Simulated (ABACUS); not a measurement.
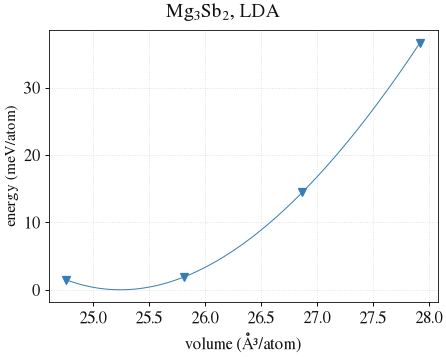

The figure shows the energy against volume for Mg₃Sb₂, space group P-3m1 (No. 164).

Structure:
```cif
data_structure
_symmetry_space_group_name_H-M 'P 1'
_symmetry_Int_Tables_number 1
_cell_length_a 4.5820
_cell_length_b 4.5820
_cell_length_c 7.2440
_cell_angle_alpha 90.000
_cell_angle_beta 90.000
_cell_angle_gamma 120.000
_cell_volume 131.71
loop_
_atom_site_label
_atom_site_type_symbol
_atom_site_fract_x
_atom_site_fract_y
_atom_site_fract_z
_atom_site_occupancy
Sb1 Sb 0.66667 0.33333 0.76500 1
Sb2 Sb 0.33333 0.66667 0.23500 1
Mg1 Mg 0.00000 0.00000 0.00000 1
Mg2 Mg 0.66667 0.33333 0.37000 1
Mg3 Mg 0.33333 0.66667 0.63000 1
```

Computed with ABACUS 3.10.1: DFT in plane waves or numerical atomic orbitals with pseudopotentials, no spin polarisation; energies at scaled volumes of the given cell, shape and fractions fixed, counted from the fit's minimum, third-order Birch-Murnaghan fit. Level: LDA.

```json
{"setting": "k mesh", "value": "6×6×3"}
{"setting": "occupations", "value": "Fermi–Dirac"}
{"setting": "smearing width", "value": "0.05 eV"}
{"setting": "potentials", "value": "PseudoDojo NC SR 0.4.1 LDA standard"}
{"setting": "wave cutoff", "value": "1143 eV"}
{"setting": "density cutoff", "value": "4572 eV"}
{"setting": "program settings", "value": "basis pw"}
```

From this curve and the settings, what does the calculation give for the pressure at the same points?

The pressure falls from 0.97 GPa at volume 24.76 Å³/atom to −4.05 GPa at 27.92 Å³/atom, and changes sign near 25.3 Å³/atom.

| volume (Å³/atom) | pressure (GPa) |
| --- | --- |
| 24.76 | 0.97 |
| 25.82 | −1.08 |
| 26.87 | −2.72 |
| 27.92 | −4.05 |

Keep in mind: shape and atomic fractions are frozen while scaling, which makes layered, chain and framework solids too stiff.

Run times: 4 of the runs behind this (LDA equation of state; inputs of 5 atoms) took 24 to 29 s of wall time each, on 4 MPI ranks of Intel Xeon 6975P-C (Granite Rapids). The hosts were shared, so the times are rough.
